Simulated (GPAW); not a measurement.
# Bands by layer and vacuum level of monolayer ZrS3, part 2 of 3

How far below the vacuum do the levels of monolayer ZrS3 lie, and where along the normal do they sit?

GPAW 26.7.0; DFT, PBEsol, PAW datasets of GPAW, plane waves, scalar-relativistic.

So far, gap on the k-mesh (eV): step 2 (the crystal that the slab is cut from) 1.05.

### 3. Relaxation

System of this step: ZrS3. The cell holds 8 atoms: 6 S and 2 Zr. Cell: a = 5.178 Å, b = 3.652 Å, c = 20.912 Å, α = 90.0°, β = 90.0°, γ = 90.0°. It derives from ZrS3. How the cell was made: sheets cut from a layered crystal; 1 sheet. Regions: L1, 2 atoms (2 S); L2, 1 atom (1 Zr); L3, 1 atom (1 S); in, 2 atoms (1 S and 1 Zr); rest, 2 atoms (2 S). Vacuum lies along c.

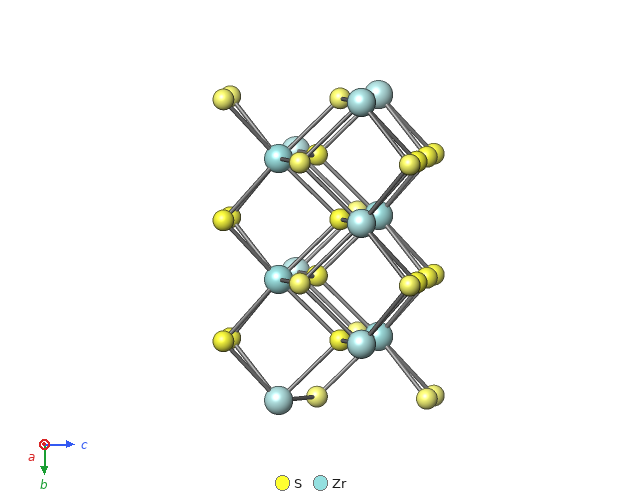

The cell of this step (sulfur yellow, zirconium light teal). 1×2×1 cells are drawn. Some periodic images of atoms are drawn too.

The cut or typed positions aren't at rest, and spectra shift with geometry, so the relaxation comes first.

Contents of run.py:

```python
import json
import numpy as np
from ase import Atoms
from ase.parallel import paropen
from gpaw import GPAW, PW, FermiDirac, Mixer, MixerDif, setup_paths
from ase.constraints import FixAtoms
from ase.optimize import BFGS
from ase.filters import FrechetCellFilter

setup_paths.insert(0, '.')
atoms = Atoms(['S', 'S', 'Zr', 'S', 'S', 'Zr', 'S', 'S'],
              cell=[[5.178484, 0.0, 0.0], [0.0, 3.651625, 0.0], [0.0, 0.0, 20.912011]],
              scaled_positions=[[0.936645, 0.25, 0.641354], [0.334358, 0.25, 0.641232], [0.135204, 0.75, 0.566202], [0.635296, 0.75, 0.523026], [0.135251, 0.25, 0.476974], [0.635343, 0.25, 0.433798], [0.436189, 0.75, 0.358768], [0.833902, 0.75, 0.358646]],
              pbc=(True, True, True))
params = dict(mode=PW(420),
              xc='PBEsol',
              kpts={'size': (4, 6, 1), 'gamma': True},
              occupations=FermiDirac(0.02),
              nbands=-8,
              maxiter=200,
              txt='gs.txt',
              mixer=Mixer(0.05, 8, 80))
atoms.calc = calc = GPAW(**params)
opt = BFGS(FrechetCellFilter(atoms, mask=[1, 1, 0, 0, 0, 1]), trajectory='relax.traj', logfile='relax.log')
done = opt.run(fmax=0.03, steps=45)
atoms.get_potential_energy()
ef = calc.get_fermi_level()
nk, ns = len(calc.get_ibz_k_points()), calc.get_number_of_spins()
out = dict(free=atoms.get_potential_energy(force_consistent=True), ef=ef, nel=calc.get_number_of_electrons(), cell=atoms.cell[:], frac=atoms.get_scaled_positions(wrap=False),
           eig=[[calc.get_eigenvalues(k, s) for k in range(nk)] for s in range(ns)], forces=atoms.get_forces(apply_constraint=False), done=bool(done))
out['v'] = calc.get_electrostatic_potential().mean(axis=(0, 1))
with paropen('out.json', 'w') as f:
    json.dump(out, f, default=lambda a: a.tolist())
```

Launch:

```bash
gpaw-setup -f PBEsol S > setup.log
gpaw-setup -f PBEsol Zr > setup.log
OMP_NUM_THREADS=1 mpirun -n 4 gpaw python run.py > run.log
```

Numbers of over 12 decimals in the logs are rounded to 6 here.

What it wrote:

```text
__  _  _
 | _ |_)|_||  |
 |__||  | ||/\| - 26.7.0

units:  Angstrom and eV
cores:  4
OpenMP: True

Versions:

Paths:

Git-hashes:

OMP_NUM_THREADS: 1

Environment variables:
  GPAW_CPUPY:          False
  GPAW_DEBUG:          False
  GPAW_MPI_BACKEND:    cgpaw
  GPAW_MPI_OPTIONS:    None
  GPAW_NO_C_EXTENSION: False
  GPAW_NO_GPU_MPI:     False
  GPAW_TRACE:          False
  GPAW_USE_GPUS:       False

Input parameters:
  mode=PW(ecut=420.0),
  kpts=MonkhorstPack(size=(4, 6, 1), gamma=True),
  maxiter=200,
  mixer=Pulay(name='pulay', nmaxold=8, beta=0.05, weight=80, sigma=0.015, g_ss=None),
  nbands=-8,
  occupations=Occupations(name='fermi-dirac', width=0.02, fixmagmom=False),
  xc=XC(name='PBEsol')

Diagonalizing LCAO Hamiltonian
Converting LCAO to pw mode
   .------------.
  /|            |
 * |            |
 | |            |
 | |            |
 | |            |
 | |            |
 | |            |
 | |            |
 | |            |
 | |            |
 | |  S       S |
 | |Zr          |
 | |       S    |
 | |            |
 | S            |
 | |      Zr    |
 | |    S    S  |
 | |            |
 | |            |
 | |            |
 | |            |
 | |            |
 | |            |
 | |            |
 | |            |
 | .------------.
 |/            /
 *------------*

Atoms  # Å, Bohr magnetons
|   | symbol |        x |        y |         z |    initial magnetic moments |
|---|--------|----------|----------|-----------|-----------------------------|
| 0 |      S | 4.850401 | 0.912906 | 13.412002 | ( 0.0000,  0.0000,  0.0000) |
| 1 |      S | 1.731468 | 0.912906 | 13.409451 | ( 0.0000,  0.0000,  0.0000) |
| 2 |     Zr | 0.700152 | 2.738719 | 11.840422 | ( 0.0000,  0.0000,  0.0000) |
| 3 |      S | 3.289870 | 2.738719 | 10.937525 | ( 0.0000,  0.0000,  0.0000) |
| 4 |      S | 0.700395 | 0.912906 |  9.974486 | ( 0.0000,  0.0000,  0.0000) |
| 5 |     Zr | 3.290114 | 0.912906 |  9.071589 | ( 0.0000,  0.0000,  0.0000) |
| 6 |      S | 2.258798 | 2.738719 |  7.502560 | ( 0.0000,  0.0000,  0.0000) |
| 7 |      S | 4.318348 | 2.738719 |  7.500009 | ( 0.0000,  0.0000,  0.0000) |

Unit cell  # Å
| periodic |        x |        y |         z |   lengths |    angles |
|----------|----------|----------|-----------|-----------|-----------|
|      yes | 5.178484 | 0.000000 |  0.000000 |  5.178484 | 90.000000 |
|      yes | 0.000000 | 3.651625 |  0.000000 |  3.651625 | 90.000000 |
|      yes | 0.000000 | 0.000000 | 20.912011 | 20.912011 | 90.000000 |

Number of symmetries: 1
Symmetry operations  # r_c * U_cc + t_c -> r_c
|   | kind |            matrix            |
|---|------|------------------------------|
| 0 |  E   |  1, 0, 0,  0, 1, 0,  0, 0, 1 |

BZ-sampling:
  Number of BZ points: 24
  Number of IBZ points: 14

  Monkhorst-Pack size: [4, 6, 1]
  Monkhorst-Pack shift: [0.125, 0.083333, 0.0]

K-points  # in reciprocal-cell coordinates
|     |                                coordinates |     weight |
|-----|--------------------------------------------|------------|
|   0 | (  0.00000000,   0.00000000,   0.00000000) | 0.04166667 |
|   1 | (  0.00000000,   0.16666667,   0.00000000) | 0.08333333 |
|   2 | (  0.00000000,   0.33333333,   0.00000000) | 0.08333333 |
|   3 | (  0.00000000,   0.50000000,   0.00000000) | 0.04166667 |
|   4 | (  0.25000000,  -0.33333333,   0.00000000) | 0.08333333 |
|   5 | (  0.25000000,  -0.16666667,   0.00000000) | 0.08333333 |
|   6 | (  0.25000000,   0.00000000,   0.00000000) | 0.08333333 |
|   7 | (  0.25000000,   0.16666667,   0.00000000) | 0.08333333 |
|   8 | (  0.25000000,   0.33333333,   0.00000000) | 0.08333333 |
|   9 | (  0.25000000,   0.50000000,   0.00000000) | 0.08333333 |
| ... |                                            |            |
|  13 | (  0.50000000,   0.50000000,   0.00000000) | 0.04166667 |

Plane wave coefficients: 7766
Cutoff: 420.0 eV

Spin-components: 1 (collinear spins)
Bands:           38
Projectors:      42
Spin-degeneracy: 2
Datatype:        complex128

  Storage: CPU
  Wave functions: 65_653_056 bytes (16_413_264 per core)
  Projectors: 48_375_936 bytes (12_093_984 per core)

Parallelization:
  kpt:    4
  domain: 1
  band:   1

Density:
  Valence electrons: 60.0
  Components: 1
  Grid points: [ 25  18 100]
  Charge: 0.0  # |e|

Potential:
  Grid points: [ 25  18 100]

species:
  S:
    name:    Sulfur
    Z:       16.0
    valence: 6
    core:    10
    charge:  0.0  # [|e|]
    compensation charges:
      type: gauss
      rc: 0.24  # [Å]
      lmax: 2
    cutoffs:
      filter: 1.77  # [Å]
      core: 1.66  # [Å]
    projectors
    | kind |    occ | energy [eV] | rcut [Å] |
    |------|--------|-------------|----------|
    |   3s |  2.000 |     -17.192 |    0.974 |
    |   3p |  4.000 |      -6.978 |    0.979 |
    |    s |        |      10.020 |    0.974 |
    |    p |        |      20.234 |    0.979 |
    |    d |        |       0.000 |    0.900 |

    Using partial waves for S as LCAO basis

  Zr:
    name:    Zirconium
    Z:       40.0
    valence: 12
    core:    28
    charge:  0.0  # [|e|]
    compensation charges:
      type: gauss
      rc: 0.40  # [Å]
      lmax: 2
    cutoffs:
      filter: 2.39  # [Å]
      core: 1.59  # [Å]
    projectors
    | kind |    occ | energy [eV] | rcut [Å] |
    |------|--------|-------------|----------|
    |   4s |  2.000 |     -54.429 |    1.323 |
    |   5s |  2.000 |      -4.463 |    1.323 |
    |   4p |  6.000 |     -32.434 |    1.334 |
    |   5p |  0.000 |      -1.454 |    1.334 |
    |   4d |  2.000 |      -3.613 |    1.244 |
    |    d |        |      23.598 |    1.244 |

    Using partial waves for Zr as LCAO basis

Reference energy: -260716.897740  # eV

eigensolver:
  PPCG
  Converge bands: occupied
  niter=2

density mixing:
  Pulay-Mixer
  Linear mixing parameters: 0.05
  Old densities: 8
  Fourier metric: weight=80, sigma=0.015

occupation numbers:
  Fermi-Dirac:
    width: 0.0200  # eV

poisson solver:
  ecut: 3360.0  # eV

xc functional:
  name: PBEsol with 2 nearest neighbor stencil

Initialization done in: 3.292 s

convergence criteria:
- Maximum [total energy] change in last 3 cyles: 0.0005 eV / valence electron
- Maximum integral of absolute [dens]ity change: 0.0001 electrons / valence electron
- Maximum integral of absolute [eigenst]ate change: 4e-08 eV^2 / valence electron
maximum number of iterations: 200

SCF iterations
|iter     |     time |      energy | eigst |  dens |
|---------|----------|-------------|-------|-------|
|iter:   1|       0s |  -53.206271 | +0.37 |       |
|iter:   2|       1s |  -53.109065 | -1.18 | -1.09 |
[...]
| 1 |      S | 1.729288 | 0.897005 | 13.379106 | ( 0.0000,  0.0000,  0.0000) |
| 2 |     Zr | 0.686770 | 2.691015 | 11.830336 | ( 0.0000,  0.0000,  0.0000) |
| 3 |      S | 3.224138 | 2.691015 | 10.955279 | ( 0.0000,  0.0000,  0.0000) |
| 4 |      S | 0.686439 | 0.897005 |  9.956744 | ( 0.0000,  0.0000,  0.0000) |
| 5 |     Zr | 3.223807 | 0.897005 |  9.081670 | ( 0.0000,  0.0000,  0.0000) |
| 6 |      S | 2.181284 | 2.691015 |  7.532913 | ( 0.0000,  0.0000,  0.0000) |
| 7 |      S | 4.265396 | 2.691015 |  7.531835 | ( 0.0000,  0.0000,  0.0000) |

Unit cell  # Å
| periodic |        x |        y |         z |   lengths |    angles |
|----------|----------|----------|-----------|-----------|-----------|
|      yes | 5.075065 | 0.000000 |  0.000000 |  5.075065 | 90.000000 |
|      yes | 0.000000 | 3.588021 |  0.000000 |  3.588021 | 90.000000 |
|      yes | 0.000000 | 0.000000 | 20.912011 | 20.912011 | 90.000000 |

Number of symmetries: 1
Symmetry operations  # r_c * U_cc + t_c -> r_c
|   | kind |            matrix            |
|---|------|------------------------------|
| 0 |  E   |  1, 0, 0,  0, 1, 0,  0, 0, 1 |

BZ-sampling:
  Number of BZ points: 24
  Number of IBZ points: 14

  Monkhorst-Pack size: [4, 6, 1]
  Monkhorst-Pack shift: [0.125, 0.083333, 0.0]

K-points  # in reciprocal-cell coordinates
|     |                                coordinates |     weight |
|-----|--------------------------------------------|------------|
[...]
|   3 | (  0.00000000,   0.50000000,   0.00000000) | 0.04166667 |
|   4 | (  0.25000000,  -0.33333333,   0.00000000) | 0.08333333 |
|   5 | (  0.25000000,  -0.16666667,   0.00000000) | 0.08333333 |
|   6 | (  0.25000000,   0.00000000,   0.00000000) | 0.08333333 |
|   7 | (  0.25000000,   0.16666667,   0.00000000) | 0.08333333 |
|   8 | (  0.25000000,   0.33333333,   0.00000000) | 0.08333333 |
|   9 | (  0.25000000,   0.50000000,   0.00000000) | 0.08333333 |
| ... |                                            |            |
|  13 | (  0.50000000,   0.50000000,   0.00000000) | 0.04166667 |

Plane wave coefficients: 7488
Cutoff: 420.0 eV

Spin-components: 1 (collinear spins)
Bands:           38
Projectors:      42
Spin-degeneracy: 2
Datatype:        complex128

  Storage: CPU
  Wave functions: 62_912_192 bytes (15_728_048 per core)
  Projectors: 46_356_352 bytes (11_589_088 per core)

Parallelization:
  kpt:    4
  domain: 1
  band:   1

Density:
  Valence electrons: 60.0
  Components: 1
  Grid points: [ 24  18 100]
  Charge: 0.0  # |e|

Potential:
  Grid points: [ 24  18 100]

species:
  S:
    name:    Sulfur
    Z:       16.0
    valence: 6
    core:    10
    charge:  0.0  # [|e|]
    compensation charges:
      type: gauss
      rc: 0.24  # [Å]
      lmax: 2
    cutoffs:
      filter: 1.77  # [Å]
      core: 1.66  # [Å]
    projectors
    | kind |    occ | energy [eV] | rcut [Å] |
    |------|--------|-------------|----------|
    |   3s |  2.000 |     -17.192 |    0.974 |
    |   3p |  4.000 |      -6.978 |    0.979 |
    |    s |        |      10.020 |    0.974 |
    |    p |        |      20.234 |    0.979 |
    |    d |        |       0.000 |    0.900 |

    Using partial waves for S as LCAO basis

  Zr:
    name:    Zirconium
    Z:       40.0
    valence: 12
    core:    28
    charge:  0.0  # [|e|]
    compensation charges:
      type: gauss
      rc: 0.40  # [Å]
      lmax: 2
    cutoffs:
      filter: 2.39  # [Å]
      core: 1.59  # [Å]
    projectors
    | kind |    occ | energy [eV] | rcut [Å] |
    |------|--------|-------------|----------|
    |   4s |  2.000 |     -54.429 |    1.323 |
    |   5s |  2.000 |      -4.463 |    1.323 |
    |   4p |  6.000 |     -32.434 |    1.334 |
    |   5p |  0.000 |      -1.454 |    1.334 |
    |   4d |  2.000 |      -3.613 |    1.244 |
    |    d |        |      23.598 |    1.244 |

    Using partial waves for Zr as LCAO basis

Reference energy: -260716.897740  # eV

eigensolver:
  PPCG
  Converge bands: occupied
  niter=2

density mixing:
  Pulay-Mixer
  Linear mixing parameters: 0.05
  Old densities: 8
  Fourier metric: weight=80, sigma=0.015

occupation numbers:
  Fermi-Dirac:
    width: 0.0200  # eV

poisson solver:
  ecut: 3360.0  # eV

xc functional:
  name: PBEsol with 2 nearest neighbor stencil

Initialization done in: 2.014 s

convergence criteria:
- Maximum [total energy] change in last 3 cyles: 0.0005 eV / valence electron
- Maximum integral of absolute [dens]ity change: 0.0001 electrons / valence electron
- Maximum integral of absolute [eigenst]ate change: 4e-08 eV^2 / valence electron
maximum number of iterations: 200

SCF iterations
|iter     |     time |      energy | eigst |  dens |
|---------|----------|-------------|-------|-------|
|iter:   1|     346s |  -52.320617 | -1.86 |       |
|iter:   2|     348s |  -52.273259 | -2.55 | -1.91 |
|iter:   3|     350s |  -52.223791 | -1.81 | -2.03 |
|iter:   4|     353s |  -52.223398 | -3.68 | -2.48 |
|iter:   5|     355s |  -52.220714c| -3.41 | -2.53 |
|iter:   6|     357s |  -52.220480c| -4.19 | -2.96 |
|iter:   7|     359s |  -52.220452c| -4.91 | -3.10 |
|iter:   8|     361s |  -52.220462c| -5.27 | -3.33 |
|iter:   9|     363s |  -52.220464c| -5.37 | -3.44 |
|iter:  10|     365s |  -52.220460c| -6.29 | -3.94 |
|iter:  11|     367s |  -52.220462c| -6.14 | -3.95 |
|iter:  12|     368s |  -52.220461c| -6.30 | -4.14c|
|iter:  13|     369s |  -52.220461c| -7.74c| -4.64c|

Converged in 13 steps
SCF loop duration: 24.911 s (1.916 s/step)
Energy contributions relative to reference atoms: (reference = -260716.897740)

Energy contributions:
  Kinetic:          45.868432
  Coulomb:         -49.575942
  Zero:              0.624704
  External:          0.000000
  Xc:              -49.137655
  Entropy:          -0.000000
  Spinorbit:         0.000000
  ----------------------------
  Free energy:     -52.220461
  Extrapolated:    -52.220461

dipole moment: (1.516971, 0.000002, 0.000005)  # |e|*Ang

Fermi level: -0.317
Eigenvalues  # (at kpt = [0.000, 0.000, 0.000])
| band index |      eig [eV] | occ [0-2] |
|------------|---------------|-----------|
[...]
|        ... |               |           |
[...]
|         33 |         2.634 |     0.000 |
|         34 |         2.955 |     0.000 |
|         35 |         3.281 |     0.000 |
|         36 |         3.352 |     0.000 |
|         37 |         3.473 |     0.000 |

Gap: 0.965 eV
Transition (v -> c):
  (s=0, k=6, n=29, [0.25, 0.00, 0.00]) -> (s=0, k=0, n=30, [0.00, 0.00, 0.00])
Direct/indirect transitions are different
Direct gap: 1.034 eV
Transition at: (s=0, k=0, n=29, [0.00, 0.00, 0.00])

Stress tensor  # eV/Ang^3
|         x |         y |         z |
|-----------|-----------|-----------|
|  0.000659 | -0.000000 |  0.000010 |
| -0.000000 | -0.000014 | -0.000000 |
|  0.000010 | -0.000000 |  0.001379 |

Stress computation time: 1.533  # s

Forces  # eV/Ang
|        x |        y |        z |
|----------|----------|----------|
|  0.03019 |  0.00000 |  0.02154 |  # S    0
| -0.03029 |  0.00000 |  0.02253 |  # S    1
| -0.00139 | -0.00000 | -0.05008 |  # Zr   2
|  0.00076 | -0.00000 | -0.07291 |  # S    3
| -0.00067 | -0.00000 |  0.07286 |  # S    4
|  0.00137 |  0.00000 |  0.05039 |  # Zr   5
|  0.03045 | -0.00000 | -0.02258 |  # S    6
| -0.03022 | -0.00000 | -0.02159 |  # S    7

Force computation time: 0.273  # s
Interpolating wave functions to new cell

          S      S
         Zr
               S

       S
              Zr
            S     S

Atoms  # Å, Bohr magnetons
|   | symbol |        x |        y |         z |    initial magnetic moments |
|---|--------|----------|----------|-----------|-----------------------------|
| 0 |      S | 4.716355 | 0.897048 | 13.384383 | ( 0.0000,  0.0000,  0.0000) |
| 1 |      S | 1.727458 | 0.897048 | 13.383461 | ( 0.0000,  0.0000,  0.0000) |
| 2 |     Zr | 0.686182 | 2.691145 | 11.833410 | ( 0.0000,  0.0000,  0.0000) |
| 3 |      S | 3.221359 | 2.691145 | 10.952215 | ( 0.0000,  0.0
```

Run time: 7.4 min. Hardware: 4 MPI ranks of Intel Xeon 6975P-C (Granite Rapids), shared host.

Relaxation path:

| step | energy less that of the first step (eV) | largest force (eV/Å) | volume (Å³) |
| --- | --- | --- | --- |
| 1 | 0.0000 | 0.3495 | 395.44 |
| 2 | -0.0102 | 0.2611 | 394.88 |
| 3 | -0.0462 | 0.2757 | 390.55 |
| 4 | -0.0550 | 0.2943 | 388.09 |
| 5 | -0.0630 | 0.1950 | 384.98 |
| 6 | -0.0661 | 0.1123 | 383.65 |
| 7 | -0.0680 | 0.1036 | 383.28 |
| 8 | -0.0690 | 0.1047 | 383.05 |
| 9 | -0.0697 | 0.0657 | 382.78 |
| 10 | -0.0697 | 0.0807 | 382.48 |
| 11 | -0.0698 | 0.0598 | 382.17 |
| 12 | -0.0695 | 0.0555 | 381.75 |
| 13 | -0.0694 | 0.0666 | 381.22 |
| 14 | -0.0696 | 0.0729 | 380.80 |
| 15 | -0.0696 | 0.0587 | 380.48 |
| 16 | -0.0698 | 0.0325 | 380.43 |
| 17 | -0.0697 | 0.0235 | 380.25 |

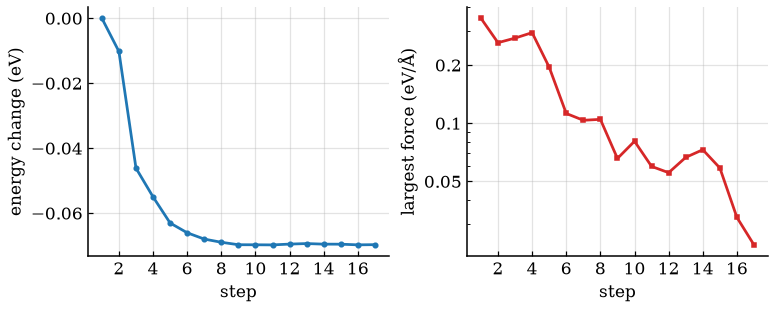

Energy and largest force along the relaxation.

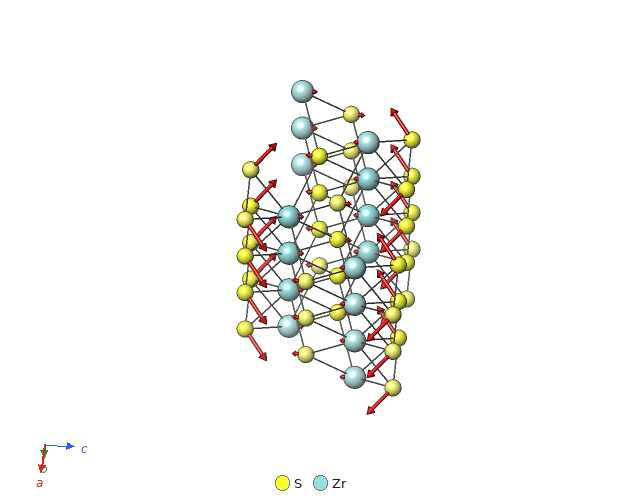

Displacements in the relaxation, exaggerated, measured against the changing cell; the longest in the cell stands for 0.04 Å. 1×3×1 cells are drawn. Some periodic images of atoms are drawn too.

| cell as run | before | after | change |
| --- | --- | --- | --- |
| a (Å) | 5.178 | 5.068 | -2.1 % |
| b (Å) | 3.652 | 3.588 | -1.7 % |

The atoms that moved most (Å, along periodic axes as changes of fractional coordinates times the final cell, across vacuum about the mean position):

| atom | dx | dy | dz | length |
| --- | --- | --- | --- | --- |
| S8 | 0.033 | 0.000 | 0.025 | 0.042 |
| S1 | -0.033 | 0.000 | -0.025 | 0.042 |
| S2 | 0.032 | 0.000 | -0.023 | 0.040 |
| S7 | -0.032 | 0.000 | 0.023 | 0.040 |
| S4 | 0.000 | 0.000 | 0.009 | 0.009 |
| S5 | 0.000 | 0.000 | -0.009 | 0.009 |
| Zr6 | -0.001 | 0.000 | 0.007 | 0.007 |
| Zr3 | 0.001 | 0.000 | -0.007 | 0.007 |

The relaxed structure:

```xyz
8
Lattice="5.0678 0.0000 0.0000 0.0000 3.5880 0.0000 0.0000 0.0000 20.9120" Properties=species:S:1:pos:R:3
S     4.7137    0.8970   13.3868
S     1.7263    0.8970   13.3860
Zr    0.6857    2.6910   11.8333
S     3.2196    2.6910   10.9463
S     0.6854    0.8970    9.9657
Zr    3.2192    0.8970    9.0787
S     2.1787    2.6910    7.5261
S     4.2591    2.6910    7.5253
```

This step gave:

```yaml
free_energy: -52.2206 eV
fermi_energy: -0.3063 eV
gap_on_the_k_mesh: 0.9689 eV
ionisation_potential_upper_face: 5.916 eV
upper_vacuum_level_less_the_lowest_empty_level_kohn_sham_affinity: 4.947 eV
ionisation_potential_lower_face: 5.916 eV
```

The relaxation ends with a reported largest force of 0.023 eV/Å.

[end of part 2 of 3]

[Logs are printed without paths, hosts, clocks, repeated set-up lines and the standing remarks that a program may print on its own settings, such as how far it seeks lower states.]

[Hosts, paths, dates, database ids (printed as entryN), source tags and the programs' standing remarks are cut or masked in the printed files.]

[Maps of the electrostatic potential energy from the unnamed code leave out the sawtooth potential of an applied field or a dipole correction, so their vacuum need not be flat; work functions include it.]
